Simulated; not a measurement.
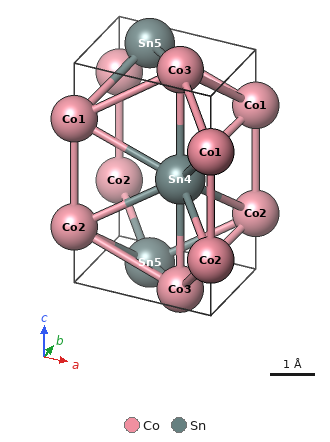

The structure as given in the input (ball-and-stick view of the cell of the calculation, seen slightly off an axis; atoms are numbered from 1 in the order of the input). Near neighbours in the crystal (not all of them lie inside the picture): Co has 5 Co at 2.58 to 2.85 Å and 6 Sn at 2.83 to 2.85 Å; Co has 6 Co at 2.85 Å and 5 Sn at 2.52 to 2.62 Å; Sn has 8 Co at 2.62 to 2.83 Å; Sn has 9 Co at 2.52 to 2.85 Å.

## Co$_{3}$Sn$_{2}$: single-point calculation

Co$_{3}$Sn$_{2}$ (P-6m2, 5 atoms in the cell), computed with DFT PBEsol, scalar-relativistic, plane waves, PAW, no spin polarisation.

The structure derives from a Materials Project entry. It belongs to a series of runs on one base structure; here: volume nm: 1.1 V/V0. Figures and captions count atoms from 1; the log counts them from 0 in places.

**Input file**
```yaml
crystal:
  lattice:
    - [4.3593108189, 0.0, 0.0]
    - [-2.1796554095, 3.7752739122, 0.0]
    - [0.0, 0.0, 5.2304126321]
  atoms:
    - { symbol: Co, position: [0.0, 0.0, 0.746357] }
    - { symbol: Co, position: [0.0, 0.0, 0.253643] }
    - { symbol: Co, position: [0.6666666667, 0.3333333333, 0.0] }
    - { symbol: Sn, position: [0.6666666667, 0.3333333333, 0.5] }
    - { symbol: Sn, position: [0.3333333333, 0.6666666667, 0.0] }
basis:
  ecutwfc: 420
kpoints:
  mp_grid: { grid: [12, 12, 8] }
hamiltonian:
  xc: pbesol
scf:
  occupations: { method: gaussian, width: 0.1 }
  lower_state_search: "off"
output:
  forces: true
  stress: true
  eigenvalues: true
  write_density: true
  write_potential: true
  elf: true
  volumetric_format: npy
```

Launch command:
```bash
dft run input.yaml --threads 1 --pin off --max-ram 2560MiB --backend cpu --events-out ev --progress --plain --runs-dir out
```

**What the program printed**
```
Engine: dft, x86_64-unknown-linux-gnu
Pseudopotentials: kind: paw
Pseudopotential: Co, paw, valence charge 17, recommended cutoff 420 eV (normal), Co.paw
Pseudopotential: Sn, paw, valence charge 14, recommended cutoff 420 eV (normal), Sn.paw
Functional definition: PBEsol
  exchange = pbesol_x
  correlation = pbesol_c
Crystal: 5 atoms, lattice volume = 86.080 Å³
Basis set: ecut = 420 eV, 1715 PW (Γ), exchange–correlation on 60×60×72 points (8 copies of the dense FFT grid, shifted against one another)
Bands: 48, of which v1, the nominal top of the filled ones, is band 40 counted from 1 (39 counted from 0)
Symmetry: 12 space group operations
Space group: P-6m2 (ITA 187), of the structure as read, at distance tolerance 4.4e-5 Å
k-points: 95 of 1152 (time reversal used)
Non-local potential: Co, projectors of the file, l = 0: 3, l = 1: 2, l = 2: 3, l = 3: 1
Non-local potential: Sn, projectors of the file, l = 0: 2, l = 1: 2, l = 2: 2, l = 3: 2
PAW form: soft (Blöchl's): semilocal exchange-correlation on the pseudo side does not see the compensation charge
PAW frozen core: Co, regenerated for the run's functional, and the local potential with it (the file was generated under x = pbe(κ = 0.804, μ = 0.2195149727645171), c = pbe(β = 0.06672455060314922))
PAW frozen core: Sn, regenerated for the run's functional, and the local potential with it (the file was generated under x = pbe(κ = 0.804, μ = 0.2195149727645171), c = pbe(β = 0.06672455060314922))
PAW one-centre angular grid: Co, 590 points (default); XC on 64 Gauss nodes
PAW one-centre angular grid: Sn, 590 points (default); XC on 64 Gauss nodes
Initial density: superposition of atomic densities (neutral atoms: chi_scale 0, normalization atom), corrected by the library's trained network
Initial wavefunctions: pseudopotential atomic-orbital guess
Functional: x = pbesol(κ = 0.804, μ = 0.12345679012345678), c = pbesol(β = 0.046)
SCF iter   1: F=—  HF=-27177.568768 eV  |F-HF|=—  |Δ(HF+E_count)|=         —  Δρ=2.45e-2  dr2=3.24e-1  ethr=1.77e-3  ⟨swp⟩=6.3  Hψ=16857  notcnv=0  defer=2
preconditioner: auto → LDOS  [metal: Δε(μ)=0.001 eV  Ē_g=12.325 eV  σ=0.100 eV  W_gap=0.01  n_scr=22 (ndim 8)  ℏωp=29.7 eV  f_vac=0.017  D(μ)=10.94/eV (n_scr^D=156)  β→1.0]
SCF iter   2: F=—  HF=-27177.599206 eV  |F-HF|=—  |Δ(HF+E_count)|=   3.04e-2  Δρ=3.10e-2  dr2=4.50e-1  ethr=4.10e-4  ⟨swp⟩=2.7  Hψ=9504  notcnv=0  defer=214
SCF iter   3: F=—  HF=-27177.537347 eV  |F-HF|=—  |Δ(HF+E_count)|=   6.19e-2  Δρ=5.84e-3  dr2=1.37e-2  ethr=4.10e-4  ⟨swp⟩=2.0  Hψ=6076  notcnv=0  defer=214
SCF iter   4: F=—  HF=-27177.535422 eV  |F-HF|=—  |Δ(HF+E_count)|=   1.93e-3  Δρ=2.27e-3  dr2=2.93e-3  ethr=1.74e-5  ⟨swp⟩=2.6  Hψ=8245  notcnv=0  defer=214
SCF iter   5: F=—  HF=-27177.535219 eV  |F-HF|=—  |Δ(HF+E_count)|=   2.03e-4  Δρ=6.12e-4  dr2=2.51e-4  ethr=3.70e-6  ⟨swp⟩=1.0  Hψ=4346  notcnv=0  defer=214
SCF iter   6: F=—  HF=-27177.535235 eV  |F-HF|=—  |Δ(HF+E_count)|=   1.59e-5  Δρ=3.19e-4  dr2=5.64e-5  ethr=3.18e-7  ⟨swp⟩=1.0  Hψ=4346  notcnv=0  defer=214
SCF iter   7: F=—  HF=-27177.535173 eV  |F-HF|=—  |Δ(HF+E_count)|=   6.20e-5  Δρ=8.56e-5  dr2=5.54e-6  ethr=7.14e-8  ⟨swp⟩=1.0  Hψ=4431  notcnv=0  defer=213
SCF iter   8: F=—  HF=-27177.535173 eV  |F-HF|=—  |Δ(HF+E_count)|=   7.03e-8  Δρ=3.62e-5  dr2=7.84e-7  ethr=7.01e-9  ⟨swp⟩=1.0  Hψ=4350  notcnv=0  defer=213
SCF iter   9: F=—  HF=-27177.535173 eV  |F-HF|=—  |Δ(HF+E_count)|=   5.97e-8  Δρ=2.50e-5  dr2=4.28e-7  ethr=9.93e-10  ⟨swp⟩=2.0  Hψ=5550  notcnv=0  defer=213
SCF iter  10: F=-27177.535173 eV  HF=-27177.535173 eV  |F-HF|=7.69e-9  |Δ(HF+E_count)|=   1.20e-8  Δρ=4.60e-6  dr2=1.05e-8  ethr=1.27e-10  ⟨swp⟩=11.8  Hψ=29891  notcnv=0
SCF 1 converged in 10 iterations: F = -27177.535173 eV  dr2 = 1.05e-8
  greatest PAW one-centre occupation: 1.001 electrons in one spin orbital (limit 2), on the Co atom at site 1 (counted from 0), in its partial waves of l = 1
```

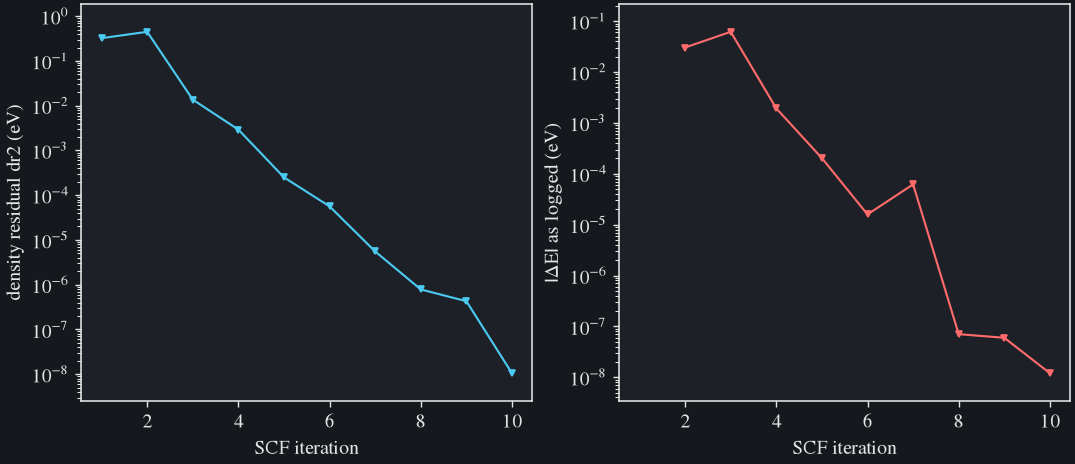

Convergence of the self-consistent field: density residual dr2 and size of the energy change against the SCF iteration. The residual falls almost steadily, with no more than small rises.

```
SCF converged after 10 iterations
Free energy (F): -27177.535173 eV
Harris-Foulkes:  -27177.535173 eV  (|F-HF|=7.69e-9)
Internal energy: -27177.481728 eV  (E = F + TS)
E sigma→0 (E₀):  -27177.508450 eV
Entropy (-TS):   -0.053444 eV (-10.689 meV/atom)
Fermi energy:    13.263366 eV
--- Per-component energies (eV) ---
  E_band       = -1048.211819
  E_kinetic    = 1729.986832
  E_local      = -12314.832345  (includes V_loc(G=0)·N_el)
  E_nonlocal   = 1324.742992
  E_hartree    = 5603.839059
  E_xc         = -1224.676968
  E_vxc        = -798.662205  (∫ρ·V_xc dr)
  E_paw        = -12593.561585  (= ΣΔE_a)
  E_vpaw       = -2197.137956  (= ΣTr[D̂ρ^β])
  E_aug_tail   = 0.000188  (compensation charges beyond the density's cutoff)
  E_ewald      = -9704.114838
  E_core_change = 1.134937  (= ΣΔE_core)
  E_smearing   = -0.053444  (= −TS)
  E_closure    = 0.000000  (closes the sum)
  Σ components = -27177.535173   (vs F -27177.535173, Δ=0.00e0)
--- Forces (eV/Å), atoms counted from 1 ---
  atom   1  Co    -0.00000000    -0.00000000     0.21121600
  atom   2  Co    -0.00000000    -0.00000000    -0.21121600
  atom   3  Co     0.00000000    -0.00000000     0.00000000
  atom   4  Sn    -0.00000000     0.00000000     0.00000000
  atom   5  Sn     0.00000000    -0.00000000     0.00000000
  max |Σ_I F_I| component: 1.80e-16 eV/Å
--- Stress (GPa, compression-positive) ---
      -18.032200       0.000000      -0.000000
       -0.000000     -18.032200      -0.000000
       -0.000000      -0.000000     -15.257920
  P = ⅓ Tr σ = -17.1074 GPa (-171.074 kbar)
--- Band table (eV; the first three rows and the last of 95) ---
  k-point 0: bands = ["-80.8131", "-80.6649", "-80.6549", "-44.3110", "-44.2760", "-44.2695", "-44.2695", "-44.2062", "-44.0300", "-44.0300", "-44.0209", "-44.0209", "-7.7766", "-7.7307", "-7.7307", "-7.6603", "-7.6603", "-7.6183", "-7.5878", "-7.5878", "-7.5701", "-7.5701", "2.9272", "7.2467", "9.0369", "10.2158", "10.2158", "11.1330", "11.5366", "11.5366", "11.6322", "11.6322", "12.1763", "12.1763", "12.9957", "12.9957", "13.0162", "13.3152", "13.3152", "14.2529", "15.4244", "15.4244", "16.1537", "16.6598", "16.6598", "17.7213", "17.8986", "19.3312"]
  k-point 1: bands = ["-80.8131", "-80.6645", "-80.6553", "-44.3072", "-44.2760", "-44.2695", "-44.2695", "-44.2101", "-44.0297", "-44.0297", "-44.0212", "-44.0212", "-7.7762", "-7.7303", "-7.7303", "-7.6617", "-7.6617", "-7.6166", "-7.5874", "-7.5874", "-7.5695", "-7.5695", "3.0112", "6.7855", "9.4415", "10.2385", "10.2385", "11.2051", "11.4149", "11.4149", "11.7331", "11.7331", "12.1797", "12.1797", "12.9888", "12.9903", "12.9903", "13.2768", "13.2768", "14.3011", "15.5467", "15.5467", "16.2830", "16.6876", "16.6876", "17.2412", "18.1809", "19.1306"]
  k-point 2: bands = ["-80.8131", "-80.6635", "-80.6563", "-44.2966", "-44.2758", "-44.2695", "-44.2695", "-44.2211", "-44.0288", "-44.0288", "-44.0221", "-44.0221", "-7.7751", "-7.7291", "-7.7291", "-7.6654", "-7.6654", "-7.6125", "-7.5857", "-7.5857", "-7.5684", "-7.5684", "3.2588", "5.9623", "10.0675", "10.3010", "10.3010", "11.2417", "11.2417", "11.4114", "11.8586", "11.8586", "12.1822", "12.1822", "12.8723", "12.9796", "12.9796", "13.1839", "13.1839", "14.4601", "15.8729", "15.8729", "16.5865", "16.7136", "16.7601", "16.7601", "18.4062", "18.6889"]
  k-point 94: bands = ["-80.8130", "-80.6609", "-80.6590", "-44.2765", "-44.2761", "-44.2703", "-44.2669", "-44.2436", "-44.0268", "-44.0260", "-44.0252", "-44.0238", "-7.7631", "-7.7286", "-7.7264", "-7.6636", "-7.6591", "-7.5951", "-7.5828", "-7.5812", "-7.5812", "-7.5806", "5.8920", "6.3445", "8.2928", "9.2129", "9.4845", "9.7039", "11.0161", "11.7020", "11.8626", "11.9055", "12.0228", "12.1813", "12.4021", "12.4053", "12.6395", "12.9865", "13.0056", "13.1050", "13.2491", "13.2643", "13.9522", "18.8387", "19.6092", "20.6088", "20.8823", "20.9119"]
```

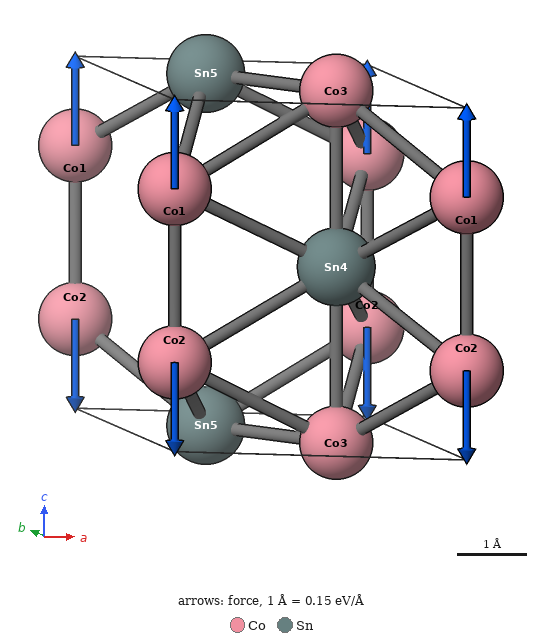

Forces on the atoms as blue arrows (ball-and-stick view of the cell of the calculation, seen slightly off an axis; atoms are numbered from 1 in the order of the input). The largest act on Co1, Co2 (0.21 eV/Å). The geometry is not a stationary point of this energy.

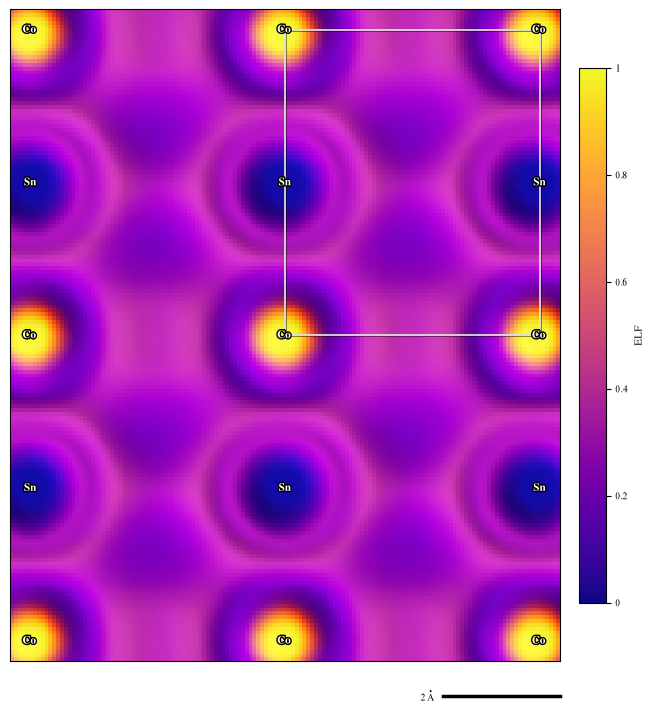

ELF on the (010) plane of the conventional cell. The section cuts through Co and Sn sites. Co–Sn (2.62 Å): the ELF is about 0.35 at the midpoint, which marks nearly free electrons, as in a simple metal. The strong features right at Co lie inside the PAW spheres (semicore, d or f shells) and say nothing about bonding. Core electrons are frozen (PAW), so the fields are smoothed inside the atomic spheres.

**Results in brief**

- outcome: converged
- space group (tolerance 0.01 Å): P-6m2 (187)
- electrons treated: 79
- free energy: −27177.5352 eV
- Fermi energy: 13.263 eV
- gap on the k-point mesh: none (metallic)
- pressure: −17.11 GPa
- largest force (length of the vector): 0.211 eV/Å
- hardware: 1 thread of Intel Xeon (Sapphire Rapids), 64 GiB of memory available, shared host
- wall time: 33 s
- peak memory: 0.58 GiB

The run has no spin polarisation, so a magnetic state may lie lower. The cell is under a tension of 17.1 GPa at this level, so it is not at its equilibrium volume.
